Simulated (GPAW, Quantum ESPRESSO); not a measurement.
# O K-edge XANES of SrCoO3 (Pm-3m), part 3 of 4

Do two independent programs agree on the O K edge of SrCoO3 (Pm-3m)? The same cell and functional are run with XSpectra and with GPAW.

Quantum ESPRESSO 7.5 and GPAW 26.7.0; core-hole supercells, plane-wave PAW LDA.

So far. Step 8 (Spectrum with XCH, O atom 3 (Quantum ESPRESSO)): The total-energy difference is 531.95 eV. One term is added: -8.83 eV, since the hole is spin-paired here and a spin-polarised one costs that much less in the free atom (computed apart). The photon energy is then 523.12 eV. The functional leaves an error in such absolute values: in the free atom LDA prices this hole 4.1 eV below PBE (computed apart), and PBE is itself good to a few eV.

### 9. Another broadening

Level of this step: X-ray absorption near-edge structure, plane-wave PAW LDA, one-electron final states by a Lanczos continued fraction (Quantum ESPRESSO).

The final state's lifetime shortens with energy, so measured features broaden above the edge; the saved Lanczos coefficients are redrawn with a width that grows.

Contents of xspectra_plot.in:

```
&input_xspectra
   calculation='xanes_dipole', edge='K'
   prefix='x', outdir='tmp', xiabs=3, xe0=9.7211
   xonly_plot=.true., x_save_file='xanes.sav'
   xniter=3000, xcheck_conv=20, xerror=0.005
   xcoordcrys=.false., xepsilon(1)=1, xepsilon(2)=0, xepsilon(3)=0
/
&plot
   xnepoint=413, xemin=-10, xemax=45, terminator=.true., cut_occ_states=.true.
   gamma_mode='variable', gamma_energy(1)=4, gamma_energy(2)=25, gamma_value(1)=0.3, gamma_value(2)=2.5
/
&pseudos
   filecore='../O.wfc'
/
&cut_occ
   cut_desmooth=0.1, cut_stepl=0.05, cut_stepu=0.05, cut_ierror=1e-5
/
8 8 8 0 0 0
```

Command:

```bash
> OMP_NUM_THREADS=1 xspectra.x -in xspectra_plot.in > xspectra_plot.out
```

Numbers of over 12 decimals in the logs are rounded to 6 here.

Log:

```text
     [... banner and references ...]
Reading input_file
     -------------------------------------------------------------------------

     calculation: xanes_dipole

     xonly_plot: TRUE
        => only the spectrum plot

     main plot parameters:
        cut_occ_states: TRUE
        gamma_mode:  variable
        -> first, constant up to point ( 4.00, 0.30) [eV]
        -> then, linear up to point (25.00, 2.50) [eV]
        -> finally, constant up to xemax
        xemin [eV]: -10.00
        xemax [eV]:  45.00
        xnepoint:  413
[...]
xemin [eV]: -10.00
        xemax [eV]:  45.00
        xnepoint:  413
        energy-dependent broadening parameter:
         -> first, constant up to point ( 4.00, 0.30) [eV]
         -> then, linear up to point (25.00, 2.50) [eV]
         -> finally, constant up to xemax
        Core level energy [eV]:  -543.1
         (from electron binding energy of neutral atoms in X-ray data booklet)

     Cross-section successfully written in xanes.dat

     -------------------------------------------------------------------------
                                END JOB XSpectra
     -------------------------------------------------------------------------
[key lines of the parts left out:]
Fermi level [eV]:  10.0851
```

The job ended after 22 s (1 MPI rank of Arm Neoverse V1, shared host; peak memory 0.11 GiB).

With a Lorentzian half width 0.3 eV up to 4 eV, rising linearly to 2.5 eV at 25 eV, the maxima are 0.9 eV (0.90), 7.6 eV (1.66), 13.6 eV (1.76) and 21.5 eV (0.80).

### 10. Ground state of the crystal (GPAW)

The second program starts from its own ground state, on the same cell and functional.

Contents of scf.py:

```python
import numpy as np
from ase import Atoms
from ase.parallel import parprint, paropen
from gpaw import GPAW, PW, FermiDirac, Mixer, MixerDif, setup_paths
from gpaw.test import gen
setup_paths.insert(0, '.')
gen('O', name='nch1s', xcname='LDA', corehole=(1, 0, 0), write_xml=True)
from gpaw.mpi import world
world.barrier()

atoms = Atoms('SrCoO3',
    cell=[[3.8289, 0, 0],
     [0, 3.8289, 0],
     [0, 0, 3.8289]],
    scaled_positions=[[0, 0, 0],
     [0.5, 0.5, 0.5],
     [0.5, 0, 0.5],
     [0, 0.5, 0.5],
     [0.5, 0.5, 0]],
    magmoms=[0.0, 3.0, 0.0, 0.0, 0.0],
    pbc=True)
atoms.calc = calc = GPAW(legacy_gpaw=True, mode=PW(500), xc='LDA', setups={2: 'nch1s'},
    kpts={'size': (7, 7, 7), 'gamma': True}, occupations=FermiDirac(0.05),
    charge=0, mixer=MixerDif(0.05, 8, 50), maxiter=150,
    convergence={'density': 0.0001}, txt='scf.txt')
energy = atoms.get_potential_energy() + calc.get_reference_energy()
ef = calc.get_fermi_level()
out = dict(energy=energy, fermi=ef, forces=atoms.get_forces().tolist(), magmoms=atoms.get_magnetic_moments().tolist())
parprint(f'all-electron energy {energy:.4f} eV, Fermi level {ef:.4f} eV')
ev = np.array([[calc.get_eigenvalues(k, s) for k in range(len(calc.get_ibz_k_points()))] for s in range(calc.get_number_of_spins())])
out['homo'], out['lumo'], out['counts'] = ev[ev < ef].max(), ev[ev > ef].min(), sorted(set((ev < ef).sum((0, 2)).tolist()))
out['filled'] = (ev[:, 0] < ef).sum(1).tolist()
import json
with paropen('out.json', 'w') as f:
    json.dump(out, f)
```

Command:

```bash
> OMP_NUM_THREADS=1 mpirun -n 4 gpaw python scf.py
```

Log:

```text
Input parameters:
  convergence: {density: 0.0001}
  kpts: {gamma: True,
         size: (7, 7, 7)}
  maxiter: 150
  mixer: {backend: pulay,
          beta: 0.05,
          method: difference,
          nmaxold: 8,
          weight: 50}
  mode: {ecut: 500.0,
         name: pw}
  occupations: {fixmagmom: False,
                name: fermi-dirac,
                width: 0.05}
  setups: {2: nch1s}

Initialize ...

[...]
2s(2) :    -0.872866     1.079797
*s    :     0.127134
2p(4) :    -0.337925     0.876472
*p    :     0.662075
*d    :     0.000000
--------------------------------

Diagonalizing with gridspacing h=0.050

state   all-electron     PAW
-------------------------------
2s:      -0.872866    -0.873954
2p:      -0.337925    -0.341740
*d:                    0.050276
*f:                    0.077289
-------------------------------
all-electron energy -130355.5640 eV, Fermi level 6.4791 eV
[key lines of the parts left out:]
Converged after 60 iterations.
Dipole moment: (-0.000000, 0.000000, 0.000000) |e|*Ang
Free energy:    -36.854796
Fermi level: 6.47913
```

The mesh shows no gap, so the system is treated as a metal and the core electron is put at the Fermi level (neutral cell).

Site moments (μB): 0.01, 1.96, 0.15, 0.15, 0.15.

### 11. Spectrum without a core hole, O atom 3 (GPAW)

Without a hole the spectrum is the empty density of states of the right symmetry on the absorber, weighted by matrix elements. It needs only the small cell and serves as the baseline. The data set with a hole of occupation 0 only carries the core orbital.

Contents of xas.py:

```python
import numpy as np
from ase import Atoms
from ase.parallel import parprint, paropen
from gpaw import GPAW, PW, FermiDirac, Mixer, MixerDif, setup_paths
from gpaw.test import gen
setup_paths.insert(0, '.')
gen('O', name='nch1s', xcname='LDA', corehole=(1, 0, 0), write_xml=True)
from gpaw.mpi import world
world.barrier()

atoms = Atoms('SrCoO3',
    cell=[[3.8289, 0, 0],
     [0, 3.8289, 0],
     [0, 0, 3.8289]],
    scaled_positions=[[0, 0, 0],
     [0.5, 0.5, 0.5],
     [0.5, 0, 0.5],
     [0, 0.5, 0.5],
     [0.5, 0.5, 0]],
    magmoms=[0.0, 3.0, 0.0, 0.0, 0.0],
    pbc=True)
atoms.calc = calc = GPAW(legacy_gpaw=True, mode=PW(500), xc='LDA', setups={2: 'nch1s'},
    kpts={'size': (9, 9, 9), 'gamma': True}, occupations=FermiDirac(0.1),
    charge=0, mixer=MixerDif(0.05, 8, 50), maxiter=150,
    convergence={'density': 0.0001}, txt='scf.txt')
energy = atoms.get_potential_energy() + calc.get_reference_energy()
ef = calc.get_fermi_level()
out = dict(energy=energy, fermi=ef, forces=atoms.get_forces().tolist(), magmoms=atoms.get_magnetic_moments().tolist())
parprint(f'all-electron energy {energy:.4f} eV, Fermi level {ef:.4f} eV')
ev = np.array([[calc.get_eigenvalues(k, s) for k in range(len(calc.get_ibz_k_points()))] for s in range(calc.get_number_of_spins())])
out['homo'], out['lumo'], out['counts'] = ev[ev < ef].max(), ev[ev > ef].min(), sorted(set((ev < ef).sum((0, 2)).tolist()))
out['filled'] = (ev[:, 0] < ef).sum(1).tolist()

from ase.units import Ha
from gpaw.xas import dipole_matrix_elements
nb = int(calc.get_number_of_electrons() / 2) + 42
top = nb
nscf = calc.fixed_density(kpts={'size': (6, 6, 6), 'gamma': True},
    convergence={'eigenstates': 1.0}, txt='nscf.txt')
nscf.diagonalize_full_hamiltonian(nbands=nb)
cell = atoms.cell.array
ops = [cell.T @ U.T @ np.linalg.inv(cell.T) for U in nscf.wfs.kd.symmetry.op_scc]
E = np.arange(-25, 34, 0.1)
fwhm = np.interp(E, [4, 25], [0.9, 3.5])
Y, X, zero, highest = 0, 0, 1e9, 1e9
for spin in range(nscf.get_number_of_spins()):
    wfs = nscf.wfs
    A = dipole_matrix_elements(wfs.setups[2])
    eps = np.zeros((wfs.kd.nibzkpts, nb))
    d = np.zeros((3, A.shape[1], wfs.kd.nibzkpts, nb), complex)
    for kpt in wfs.kpt_u:
        if kpt.s == spin and 2 in kpt.P_ani:
            eps[kpt.k] = kpt.eps_n * Ha
            d[:, :, kpt.k] = (kpt.weight * wfs.nspins / 2) ** 0.5 * np.inner(A, kpt.P_ani[2])
    world.sum(eps)
    world.sum(d)
    T = np.einsum('amkn,bmkn->abkn', d, d.conj()).real
    T = sum(np.einsum('ai,ijkn,bj->abkn', R, T, R) for R in ops) / len(ops)
    empty = eps > ef
    zero, highest = min(zero, eps[empty].min()), min(highest, eps[:, top - 1].min())
    lines = [(eps, T, empty)] if spin == 0 else lines + [(eps, T, empty)]
for eps, T, empty in lines:
    f = np.einsum('aakn->akn', T).reshape(3, -1)
    x = eps.ravel() - zero
    w = np.interp(x, E, fwhm) / 2.35482
    g = np.exp(-0.5 * ((E[:, None] - x) / w) ** 2) / (w * (2 * np.pi) ** 0.5)
    Y = Y + (f * empty.ravel()) @ g.T
    X = X + (f * ~empty.ravel()) @ g.T
out.update(E=E.round(2).tolist(), xas=Y.tolist(), xes=X.tolist(), zero=zero, valid=highest - zero, nk=len(eps), nb=nb)
for i in range(0, len(E), 10):
    parprint(f'{E[i]:7.2f}', *(f'{v:10.3e}' for v in Y[:, i]))
import json
with paropen('out.json', 'w') as f:
    json.dump(out, f)
```

Command:

```bash
> OMP_NUM_THREADS=1 mpirun -n 4 gpaw python xas.py
```

Log:

```text
Input parameters:
  convergence: {density: 0.0001}
  kpts: {gamma: True,
         size: (9, 9, 9)}
  maxiter: 150
  mixer: {backend: pulay,
          beta: 0.05,
          method: difference,
          nmaxold: 8,
          weight: 50}
  mode: {ecut: 500.0,
         name: pw}
  occupations: {fixmagmom: False,
                name: fermi-dirac,
                width: 0.1}
  setups: {2: nch1s}

Initialize ...

[...]
2s:      -0.872866    -0.873954
2p:      -0.337925    -0.341740
*d:                    0.050276
*f:                    0.077289
-------------------------------
all-electron energy -130355.6031 eV, Fermi level 6.4804 eV
 -25.00 3.230e-252 2.733e-252 3.230e-252
 -24.00 1.806e-242 1.531e-242 1.806e-242
 -23.00 6.463e-233 5.473e-233 6.463e-233
 -22.00 1.480e-223 1.248e-223 1.480e-223
[...]
32.00  9.049e-05  7.679e-05  9.049e-05
  33.00  9.741e-05  7.712e-05  9.741e-05
[key lines of the parts left out:]
Converged after 52 iterations.
Dipole moment: (-0.000000, -0.000000, -0.000000) |e|*Ang
Free energy:    -36.931547
Fermi level: 6.48039
```

The O K spectrum, O atom 3, no core hole (energy from the lowest empty level; intensity scaled to a mean of 1 over the first 20 eV):

```
E (eV)  intensity
  -2.0       0.00
  -0.5       0.53
   1.0       1.35
   2.5       0.96
   4.0       0.15
   5.5       0.04
   7.0       0.61
   8.5       1.46
  10.0       0.98
  11.5       0.94
  13.0       1.04
  14.5       1.75
  16.0       1.73
  17.5       0.91
  19.0       0.55
  20.5       0.61
  22.0       0.79
  23.5       0.75
  25.0       0.51
  26.5       0.40
  28.0       0.39
  29.5       0.45
  31.0       0.47
```

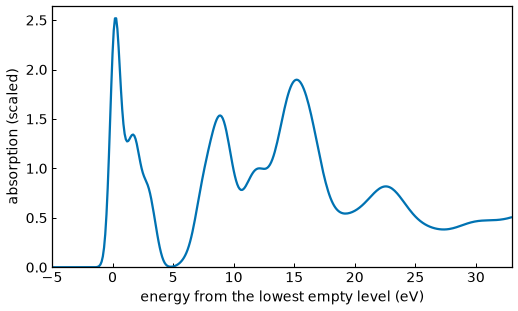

The O K edge, O atom 3, no core hole: main maxima at 0.3, 8.9 and 15.2 eV.

Main maxima below 24 eV (height): 0.3 eV (2.52), 1.7 eV (1.34), 8.9 eV (1.54), 15.2 eV (1.90) and 22.6 eV (0.82). 

The same matrix elements for filled bands give the O K emission of O atom 3 (ground-state approximation; energy from the lowest empty level, largest value 1):

| E (eV) | emission |
| --- | --- |
| -24.0 | 0.00 |
| -22.5 | 0.00 |
| -21.0 | 0.00 |
| -19.5 | 0.00 |
| -18.0 | 0.00 |
| -16.5 | 0.00 |
| -15.0 | 0.00 |
| -13.5 | 0.00 |
| -12.0 | 0.00 |
| -10.5 | 0.00 |
| -9.0 | 0.00 |
| -7.5 | 0.01 |
| -6.0 | 0.26 |
| -4.5 | 0.57 |
| -3.0 | 0.23 |
| -1.5 | 0.97 |
| 0.0 | 0.17 |
| 1.5 | 0.00 |
| 3.0 | 0.00 |

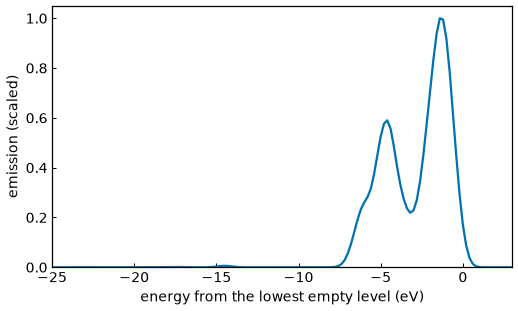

X-ray emission from the filled bands.

Emission maxima: -4.6 eV (0.59) and -1.4 eV (1.00).

### 12. Supercell without a hole, the energy reference (GPAW)

Total energies of two programs can't be mixed, so the cell and mesh of GPAW's hole run get a reference energy of their own.

Edit scf.py of step 10 so:

```diff
@@ -10,15 +10,20 @@
 
-atoms = Atoms('SrCoO3',
-    cell=[[3.8289, 0, 0],
-     [0, 3.8289, 0],
-     [0, 0, 3.8289]],
+atoms = Atoms('Sr2Co2O6',
+    cell=[[3.8289, 0, 3.8289],
+     [0, 3.8289, 3.8289],
+     [0, -3.8289, 3.8289]],
     scaled_positions=[[0, 0, 0],
+     [0, 0.5, 0.5],
+     [0.5, 0.25, 0.75],
+     [0.5, 0.75, 0.25],
+     [0.5, 0, 0],
      [0.5, 0.5, 0.5],
+     [0, 0.5, 0],
+     [0, 0, 0.5],
      [0.5, 0, 0.5],
-     [0, 0.5, 0.5],
      [0.5, 0.5, 0]],
-    magmoms=[0.0, 3.0, 0.0, 0.0, 0.0],
+    magmoms=[0.0, 0.0, 3.0, 3.0, 0.0, 0.0, 0.0, 0.0, 0.0, 0.0],
     pbc=True)
-atoms.calc = calc = GPAW(legacy_gpaw=True, mode=PW(500), xc='LDA', setups={2: 'nch1s'},
-    kpts={'size': (7, 7, 7), 'gamma': True}, occupations=FermiDirac(0.05),
+atoms.calc = calc = GPAW(legacy_gpaw=True, mode=PW(500), xc='LDA', setups={4: 'nch1s'},
+    kpts={'size': (5, 5, 5), 'gamma': True}, occupations=FermiDirac(0.1),
     charge=0, mixer=MixerDif(0.05, 8, 50), maxiter=150,
```

Command:

```bash
> OMP_NUM_THREADS=1 mpirun -n 4 gpaw python scf.py
```

Log:

```text
Input parameters:
  convergence: {density: 0.0001}
  kpts: {gamma: True,
         size: (5, 5, 5)}
  maxiter: 150
  mixer: {backend: pulay,
          beta: 0.05,
          method: difference,
          nmaxold: 8,
          weight: 50}
  mode: {ecut: 500.0,
         name: pw}
  occupations: {fixmagmom: False,
                name: fermi-dirac,
                width: 0.1}
  setups: {4: nch1s}

Initialize ...

[...]
2s(2) :    -0.872866     1.079797
*s    :     0.127134
2p(4) :    -0.337925     0.876472
*p    :     0.662075
*d    :     0.000000
--------------------------------

Diagonalizing with gridspacing h=0.050

state   all-electron     PAW
-------------------------------
2s:      -0.872866    -0.873954
2p:      -0.337925    -0.341740
*d:                    0.050276
*f:                    0.077289
-------------------------------
all-electron energy -260711.1923 eV, Fermi level 6.4831 eV
[key lines of the parts left out:]
Converged after 76 iterations.
Dipole moment: (-0.000000, -0.000000, -0.000000) |e|*Ang
Free energy:    -73.851785
Fermi level: 6.48311
```

Reference energy: -260711.192 eV with the cores included.

(Continued in part 4 of 4.)

[Banner, clock and machine lines of the logs are left out without a mark of their own.]

[Logs are printed without paths, hosts, clocks, repeated set-up lines and the standing remarks that a program may print on its own settings, such as how far it seeks lower states.]

[Hosts, paths, dates, database ids (printed as entryN), source tags and the programs' standing remarks are cut or masked in the printed files.]

[Lists of maxima count a maximum above −3 eV only where it reaches 4 % of the highest in the window and stands out from its surroundings by 2 % of it (1.5 % where it reaches 55 %); shoulders and weaker maxima are passed over, and of the rest the first, up to two pre-edge ones and the few strongest are named.]
